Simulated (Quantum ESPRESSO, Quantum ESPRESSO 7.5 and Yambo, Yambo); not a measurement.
# RbCl (Fm-3m): a self-consistent loop beyond G0W0, cycle by cycle

Wanted: G0W0 and self-consistent gaps of RbCl (Fm-3m).

Calculated with Quantum ESPRESSO 7.5 and Yambo 5.3.0; PBE and many-body steps on it, plane waves.

## (1) Set-up

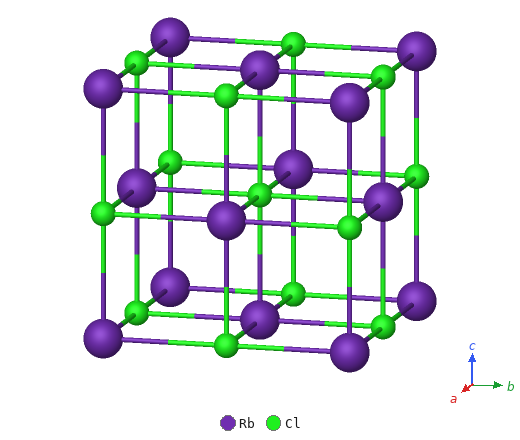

The cell as given, slightly off an axis (rubidium purple, chlorine green). This picture shows the conventional cell, with its axes. Some periodic images of atoms are drawn too.

The cell and positions come from the Crystallography Open Database and are kept as given unless a step says otherwise.

## (2) Empty states on the mesh, 4×4×4 mesh, 112 bands

This step: Quantum ESPRESSO 7.5; DFT, PBE, plane waves, norm-conserving pseudopotentials.

The sums over transitions need many empty states on a uniform mesh; this step solves for them.

Input file pw.in:

```
&control
  calculation = 'nscf'
  prefix = 'x'
  outdir = 'o'
  pseudo_dir = 'pseudo'
/
&system
  ibrav = 0
  nat = 2
  ntyp = 2
  ecutwfc = 50.0
  nbnd = 112
  force_symmorphic = .true.
/
&electrons
  conv_thr = 1e-9
  electron_maxstep = 80
  diago_full_acc = .true.
  diago_thr_init = 5e-6
/
ATOMIC_SPECIES
  Rb 85.468 Rb.upf
  Cl 35.45 Cl.upf
CELL_PARAMETERS angstrom
  -0.0000000000 3.2895000000 3.2895000000
  3.2895000000 -0.0000000000 3.2895000000
  3.2895000000 3.2895000000 -0.0000000000
ATOMIC_POSITIONS crystal
  Rb 0.0000000000 0.0000000000 0.0000000000
  Cl 0.5000000000 0.5000000000 0.5000000000
K_POINTS automatic
  4 4 4 0 0 0
```

Run with:

```console
$ OMP_NUM_THREADS=1 mpirun -n 4 pw.x -nk 4 -in pw.in > pw.out
```

What it wrote:

```text
Program PWSCF v.7.5 starts

     This program is part of the open-source Quantum ESPRESSO suite
     for quantum simulation of materials; please cite
         "P. Giannozzi et al., J. Phys.:Condens. Matter 21 395502 (2009);
         "P. Giannozzi et al., J. Phys.:Condens. Matter 29 465901 (2017);
         "P. Giannozzi et al., J. Chem. Phys. 152 154105 (2020);
     in publications or presentations arising from this work. More details at

     Atomic positions and unit cell read from directory:
     o/x.save/

     Message from routine setup:
[...]
k =-0.3536-0.3536 0.3536 (  2884 PWs)   bands (ev):

[...]
66.4056  66.4056  66.4578  66.4578  68.0142  68.7503  70.3963  70.3963
    70.7035  70.8285  70.8285  71.1094  71.5497  71.9615  71.9615  73.6933

          k = 0.3536 0.0000 0.0000 (  2858 PWs)   bands (ev):

     [... further k-points ...]

     highest occupied, lowest unoccupied level (ev):     1.0594    6.0622

     XML data file, pseudopotentials, collected wavefunctions

=------------------------------------------------------------------------------=
   JOB DONE.
=------------------------------------------------------------------------------=
```

Wall time 6 s (4 MPI ranks of Arm Neoverse V1, shared host); peak memory 0.3 GiB.

Numbers from this step:

```yaml
gap: 5.003 eV
k_of_the_valence_top: 0, 0, 0
k_of_the_conduction_bottom: 0, 0, 0
least_direct_gap: 5.003 eV
k_points_computed: 8
lowest_point_of_the_top_converged_band_above_the_valence_top: 68.3389 eV
```

On this mesh the gap is 5.003 eV.

The density comes from a self-consistent run that is not shown.

## (3) Conversion and set-up

This step: Yambo 5.3.0; conversion and set-up on PBE, plane waves, norm-conserving pseudopotentials.

The states are converted to the many-body program's format and the q mesh is built.

Run with:

```console
$ (cd o/x.save; p2y > p2y.log; mv SAVE ../..); yambo > setup.log
```

What it wrote:

```text
 Yambo, version 5.3.0

 [02] CORE Variables Setup
 =========================

  [02.01] Unit cells
  ==================

  Cell kind             :  FCC
  Atoms in the cell     :  Rb  Cl
  number of Rb atoms    :  1
  number of Cl atoms    :  1

  List of atomic masses
  Mass of Rb    :  85.46800
  Mass of Cl    :  35.45000

  List of atomic coordinates    : [cc]
  Rb1       :  0.000000  0.000000  0.000000  order 1
  Cl1       :  6.216254  6.216254  6.216254  order 2

  Alat factors          :  6.216254  6.216254  6.216254 [a.u.]
  Direct lattice volume :  480.4147 [a.u.]
[...]
==========================================

 IBZ Q-points                                      :   8
 BZ  Q-points                                      :   64

 K/Q-points units:
 rlu = crystal or reduced units; cc = cartesian coordinates; iku = interal k-units

 Q [1]          [rlu]:  0.000000  0.000000  0.000000
 Q [2]          [rlu]: -0.83742E-17 -0.83742E-17  0.25000
 Q [3]          [rlu]:  0.16748E-16  0.16748E-16 -0.50000
[...]
Q [7]          [rlu]:  0.19834E-16 -0.50000     -0.50000
 Q [8]          [rlu]:  0.250000 -0.500000 -0.250000

  [03.01] X indexes
  =================

   [03.01.01] Sigma indexes
   ========================

 [06] Game Over & Game summary
```

## (4) G0W0

Now the one-shot GW correction: screening in the RPA, then the self-energy of the levels asked for.

This step: G0W0 on PBE, plane waves, norm-conserving pseudopotentials.

Input file gw1.in:

```
HF_and_locXC
gw0
dyson
ppa
em1d
rim_cut
RandQpts= 1000000
RandGvec= 1 RL
EXXRLvcs= 50 Ry
VXCRLvcs= 200 Ry
Chimod= "HARTREE"
% BndsRnXp
 1 | 112 |
%
NGsBlkXp= 9 Ry
% LongDrXp
 1 | 1 | 1 |
%
% GbndRnge
 1 | 112 |
%
DysSolver= "n"
ExtendOut
PPAPntXp= 27.21138 eV
% QPkrange
 1 | 1 | 7 | 10 |
%
```

Run with:

```console
$ OMP_NUM_THREADS=1 mpirun -n 4 yambo -F gw1.in -J gw1 -C gw1 > gw1.log
```

What it wrote:

```text
 Yambo, version 5.3.0

 [02] CORE Variables Setup
 =========================

  [... cell, symmetries and grids as in the set-up ...]

  [02.05] Energies & Occupations
  ==============================

  [X] === General ===
  [X] Electronic Temperature                        :  0.000000  0.000000 [eV K]
  [X] Bosonic    Temperature                        :  0.000000  0.000000 [eV K]
  [X] Finite Temperature mode                       : no
  [X] El. density                                   :  0.22475E+24 [cm-3]
  [X] Fermi Level                                   :  1.059426 [eV]

  [X] === Gaps and Widths ===
  [X] Conduction Band Min                           :  5.002746 [eV]
  [X] Valence Band Max                              :  0.000000 [eV]
  [X] Filled Bands                                  :   8
  [X] Empty Bands                                   :    9  112
  [X] Direct Gap                                    :  5.002746 [eV]
  [X] Direct Gap localized at k                     :  1
  [X] Indirect Gap                                  :  5.002746 [eV]
  [X] Indirect Gap between kpts                     :  1  1
  [X] Last valence band width                       :  0.337909 [eV]
  [X] 1st conduction band width                     :  2.744411 [eV]

 [03] Transferred momenta grid and indexing
 ==========================================

 IBZ Q-points                                      :   8
 BZ  Q-points                                      :   64

 K/Q-points units:
 rlu = crystal or reduced units; cc = cartesian coordinates; iku = interal k-units

 Q [1]          [rlu]:  0.000000  0.000000  0.000000
 Q [2]          [rlu]: -0.83742E-17 -0.83742E-17  0.25000
 Q [3]          [rlu]:  0.16748E-16  0.16748E-16 -0.50000
 Q [4]          [rlu]: -0.99171E-17  0.25000      0.25000
 Q [5]          [rlu]: -0.11035E-16  0.25000      0.50000
 Q [6]          [rlu]:  0.16157E-16  0.25000     -0.25000
 Q [7]          [rlu]:  0.19834E-16 -0.50000     -0.50000
 Q [8]          [rlu]:  0.250000 -0.500000 -0.250000

 [04] Coloumb potential Random Integration (RIM)
 ===============================================

  [04.01] RIM initialization
  ==========================

  * Diagonal components only detected *

  8 x (sBL volume)        :  0.064541 [a.u.]
  sBZ random points       :  1000000
  Points outside the sBZ  :   7968281
  RL volume               :  0.516325 [a.u.]
  Integrated volume       :  0.518381 [a.u.]

  [04.02] RIM integrals
  =====================

  Gamma point sphere radius             :  0.072760 [a.u.]
  Points outside the sphere             :   800476
  [Int_sBZ(q=0) 1/q^2]*(Vol_sBZ)^(-1/3) =:  7.776341
                                 should be <:  7.795600

  Summary of Coulomb integrals for non-metallic bands |Q|[au] RIM/Bare

  Q [1] 0.100000E-4 0.997530 * Q [2] 0.218838 1.068930
  Q [4] 0.252692 1.066842 * Q [6] 0.357360 1.029370
  Q [5] 0.419042 1.022832 * Q [3] 0.437675 1.020347
  Q [7] 0.505384 1.017473 * Q [8] 0.565036 1.014532

 [05] Dipoles
 ============

  [05.01] Setup: observables and procedures
  =========================================

 [06] Dynamic Dielectric Matrix (PPA)
 ====================================

 [WR./gw1//ndb.pp]---------------------------------------------------------------
  Brillouin Zone Q/K grids (IBZ/BZ)                :    8   64    8   64
  RL vectors                                       :   3647 [WF]
  Coulomb cutoff potential                         : none
  Electronic Temperature                           :  0.000000 [K]
  Bosonic    Temperature                           :  0.000000 [K]
  PPA    diel. fun.  energies                      : Perdew, Burke & Ernzerhof(X)+Perdew, Burke & Ernzerhof(C)
  wavefunctions                                    : Perdew, Burke & Ernzerhof(X)+Perdew, Burke & Ernzerhof(C)
  Global Gauge                                     : length
  X matrix size                                    :  259
  X band range                                     :    1  112
  X e/h energy range                               : -1.000000 -1.000000 [eV]
  X Time ordering                                  : R
  X Hxc Kernel                                     : HARTREE
  X Drude frequency                                :  0.000000  0.000000
  X poles                                          :  100.0000 [o/o]
  RL vectors in the sum                            :   3647
  [r,Vnl] included                                 : yes
  Field direction                                  :  0.577350E-5  0.577350E-5  0.577350E-5
  BZ energy Double Grid                            : no
  BZ energy DbGd points                            : 0
  BZ Q point size factor                           : -1.000000
  X Optical Averaged directions                    : none

 [07] Local Exchange-Correlation + Non-Local Fock
 ================================================

 [VXC] Plane waves :  22995
 [EXS] Plane waves :  2891

 QP @ state[ 1 ] K range:  1  1
 QP @ state[ 1 ] b range:   7  10

 [xc] Functional : Perdew, Burke & Ernzerhof(X)+Perdew, Burke & Ernzerhof(C)
 [xc] LIBXC used to calculate xc functional
  PP Number of Atomic Species                      :  2
  NLCC RL compoments                               :  22995
  PP Number of Atomic Species                      :  2
  NLCC RL compoments                               :  22995

 [xc] E_xc :  -6.714859 [Ha]
      E_xc :  -13.42972 [Ry]

  Local XC kind (lXC) : Perdew, Burke & Ernzerhof(X)+Perdew, Burke & Ernzerhof(C)
  Non-Local XC kind (nlXC) : Hartree-Fock

  Corrections @ K [1] :  [eV]
 <7|nlXC|7> = -18.52923  0.13128E-16 <7|lXC|7> = -14.02433 -0.94408E-16
 <8|nlXC|8> = -18.52925 -0.98275E-17 <8|lXC|8> = -14.02433  0.000000
 <9|nlXC|9> = -3.027009  0.18747E-18 <9|lXC|9> = -6.590254  0.000000
 <10|nlXC|10> = -3.443998  0.48917E-18 <10|lXC|10> = -7.734219  0.14161E-15

 [08] Dyson equation: Newton solver
 ==================================

  [08.01] G0W0 (W PPA)
  ====================

  [  GW  ] Bands range     :    1  112
  [GW/PPA] G damping       :  0.100000 [eV]

  QP @ state[ 1 ] K range:  1  1
  QP @ state[ 1 ] b range:   7  10

   Sc/G bands                                       :    1  112
   Sc/G damping                                     :  0.100000 ev
   Sc bands terminator                              : no
   Sx RL components                                 :  2891

   QP @ state[ 1 ] K range                          :  1  1
   QP @ state[ 1 ] b range                          :   7  10
   GF energies kind                                 : Perdew, Burke & Ernzerhof(X)+Perdew, Burke & Ernzerhof(C)
   GF WF`s kind                                     : Perdew, Burke & Ernzerhof(X)+Perdew, Burke & Ernzerhof(C)
   Xs energies kind                                 : Perdew, Burke & Ernzerhof(X)+Perdew, Burke & Ernzerhof(C)
   Xs WF`s kind                                     : Perdew, Burke & Ernzerhof(X)+Perdew, Burke & Ernzerhof(C)

 [11] Game Over & Game summary
```

This step gave:

* G0W0 gap on the points computed: 7.729 eV
* starting gap on the mesh: 5.003 eV
* k of the valence top: 0, 0, 0
* k of the conduction bottom: 0, 0, 0
* least direct G0W0 gap on the computed points: 7.729 eV
* Z at the valence top: 0.8109
* Z at the conduction bottom: 0.8814

The gap on the mesh goes from 5.00 eV to 7.73 eV, a correction of +2.73 eV.

## (5) evGW0, cycle 1

This step: evGW0 on PBE, plane waves, norm-conserving pseudopotentials.

gw3.in, as its differences from gw1.in of step 4:

```diff
@@ -25,3 +25,4 @@
 % QPkrange
- 1 | 1 | 7 | 10 |
+ 1 | 8 | 2 | 12 |
 %
+GfnQPdb= "E < ./gw2/ndb.QP"
```

Run with:

```console
$ OMP_NUM_THREADS=1 mpirun -n 4 yambo -F gw3.in -J gw3,gw1_W -C gw3 > gw3.log
```

What it wrote:

```text
 Yambo, version 5.3.0

 [02] CORE Variables Setup
 =========================

  [... cell, symmetries and grids as in the set-up ...]

  [02.05] Energies & Occupations
  ==============================

  [X] === General ===
  [X] Electronic Temperature                        :  0.000000  0.000000 [eV K]
  [X] Bosonic    Temperature                        :  0.000000  0.000000 [eV K]
  [X] Finite Temperature mode                       : no
  [X] El. density                                   :  0.22475E+24 [cm-3]
  [X] Fermi Level                                   :  1.059426 [eV]

  [X] === Gaps and Widths ===
  [X] Conduction Band Min                           :  5.002746 [eV]
  [X] Valence Band Max                              :  0.000000 [eV]
  [X] Filled Bands                                  :   8
  [X] Empty Bands                                   :    9  112
  [X] Direct Gap                                    :  5.002746 [eV]
  [X] Direct Gap localized at k                     :  1
  [X] Indirect Gap                                  :  5.002746 [eV]
  [X] Indirect Gap between kpts                     :  1  1
  [X] Last valence band width                       :  0.337909 [eV]
  [X] 1st conduction band width                     :  2.744411 [eV]

 [03] Transferred momenta grid and indexing
 ==========================================

 IBZ Q-points                                      :   8
 BZ  Q-points                                      :   64

 K/Q-points units:
 rlu = crystal or reduced units; cc = cartesian coordinates; iku = interal k-units

 Q [1]          [rlu]:  0.000000  0.000000  0.000000
 Q [2]          [rlu]: -0.83742E-17 -0.83742E-17  0.25000
 Q [3]          [rlu]:  0.16748E-16  0.16748E-16 -0.50000
[...]
[G+QP] Direct Gap localized at k                  :  1
  [G+QP] Indirect Gap                               :  7.728940 [eV]
  [G+QP] Indirect Gap between kpts                  :  1  1
  [G+QP] Last valence band width                    :  0.364104 [eV]
  [G+QP] 1st conduction band width                  :  2.991407 [eV]

  [coarse-grid] Minimum Bare Gap        [ev]:  5.002746
  [coarse-grid] Minimum Gap Correction  [ev]:  2.726194

  Eqp @ K [1]
   -24.0656     -10.8920     -8.72314     -8.72380     -8.72427      0.00000    -0.475326E-5 -0.240667E-3
    7.72870  11.34044  11.34050  11.34062  12.33864  12.33864  16.08038  21.66088
  Eqp @ K [2]
  -24.05767 -10.99602  -8.72052  -8.71869  -8.66773  -0.50808  -0.18939  -0.18907
[...]
Eqp @ K [3]
[...]
Eqp @ K [4]
[...]
Eqp @ K [5]
[...]
[... 2 further k-points ...]
  Eqp @ K [8]
  -24.04506 -11.05380  -8.95734  -8.96062  -8.67343  -0.48060  -0.27765  -0.27759
   10.72011  10.72006  12.68109  12.93094  15.41046  15.69900  16.24521  16.78760

 [07] Dipoles
 ============

  [07.01] Setup: observables and procedures
  =========================================

 [08] Dynamic Dielectric Matrix (PPA)
 ====================================

   Sc/G bands                                       :    1  112
   Sc/G damping                                     :  0.100000 ev
   Sc bands terminator                              : no
   Sx RL components                                 :  2891

   QP @ state[ 1 ] K range                          :   1   8
   QP @ state[ 1 ] b range                          :   2  12
   GF energies kind                                 : Perdew, Burke & Ernzerhof(X)+Perdew, Burke & Ernzerhof(C)+ E < ./gw2/ndb.QP + @E Fit
   GF WF`s kind                                     : Perdew, Burke & Ernzerhof(X)+Perdew, Burke & Ernzerhof(C)
   Xs energies kind                                 : Perdew, Burke & Ernzerhof(X)+Perdew, Burke & Ernzerhof(C)
   Xs WF`s kind                                     : Perdew, Burke & Ernzerhof(X)+Perdew, Burke & Ernzerhof(C)

 [13] Game Over & Game summary
```

Numbers from this step:

- quasiparticle gap on the mesh: 7.909 eV
- gap of the density functional on the mesh: 5.003 eV
- k of the valence top: 0, 0, 0
- k of the conduction bottom: 0, 0, 0
- least direct quasiparticle gap on the computed points: 7.909 eV
- Z at the valence top: 0.8166
- Z at the conduction bottom: 0.9025

Against G0W0 in Yambo (4×4×4 mesh, 112 bands, screening to 122.5 eV, Godby-Needs plasmon pole), the gap moves by +0.180 eV.

The program's own table gives 8.174 eV, which is too large where the input levels are shifted: this version takes Σc at the unshifted level E₀, yet steps from the shifted one. The value above is the Newton step from E₀, E₀ + Z(Σc + Σx − Vxc), rebuilt from the printed columns.

## (6) evGW0, cycle 2

The corrected levels of the last cycle go back in.

gw4.in, as its differences from gw3.in of step 5:

```diff
@@ -27,2 +27,2 @@
 %
-GfnQPdb= "E < ./gw2/ndb.QP"
+GfnQPdb= "E < ./gw3_fix/ndb.QP"
```

Run with:

```console
$ OMP_NUM_THREADS=1 mpirun -n 4 yambo -F gw4.in -J gw4,gw1_W -C gw4 > gw4.log
```

What it wrote:

```text
 Yambo, version 5.3.0

 [02] CORE Variables Setup
 =========================

  [... cell, symmetries and grids as in the set-up ...]

  [02.05] Energies & Occupations
  ==============================

  [X] === General ===
  [X] Electronic Temperature                        :  0.000000  0.000000 [eV K]
  [X] Bosonic    Temperature                        :  0.000000  0.000000 [eV K]
  [X] Finite Temperature mode                       : no
  [X] El. density                                   :  0.22475E+24 [cm-3]
[...]
Sx RL components                                 :  2891

   QP @ state[ 1 ] K range                          :   1   8
   QP @ state[ 1 ] b range                          :   2  12
   GF energies kind                                 : Perdew, Burke & Ernzerhof(X)+Perdew, Burke & Ernzerhof(C)+ E < ./gw2/ndb.QP + @E Fit+ E < ./gw3_fix/
   GF WF`s kind                                     : Perdew, Burke & Ernzerhof(X)+Perdew, Burke & Ernzerhof(C)
   Xs energies kind                                 : Perdew, Burke & Ernzerhof(X)+Perdew, Burke & Ernzerhof(C)
   Xs WF`s kind                                     : Perdew, Burke & Ernzerhof(X)+Perdew, Burke & Ernzerhof(C)

 [13] Game Over & Game summary
```

Numbers from this step:

```yaml
quasiparticle_gap_on_the_mesh: 7.922 eV
gap_of_the_density_functional_on_the_mesh: 5.003 eV
k_of_the_valence_top: 0, 0, 0
k_of_the_conduction_bottom: 0, 0, 0
least_direct_quasiparticle_gap_on_the_computed_points: 7.922 eV
```

Against the cycle before, the gap moves by +0.013 eV.

The program's own table gives 8.201 eV, which is too large where the input levels are shifted: this version takes Σc at the unshifted level E₀, yet steps from the shifted one. The value above is the Newton step from E₀, E₀ + Z(Σc + Σx − Vxc), rebuilt from the printed columns.

(Part 1 of 2 ends here.)

[Paths, hosts, dates, memory and timing lines, banners, echoed tables and standing remarks are left out of the program output.]

[Logs are printed without paths, hosts, clocks, repeated set-up lines and the standing remarks that a program may print on its own settings, such as how far it seeks lower states.]

[Runs of the session that timed out or met a known fault of the program may be left out.]

[Hosts, paths, dates, database ids (printed as entryN), source tags and the programs' standing remarks are cut or masked in the printed files.]
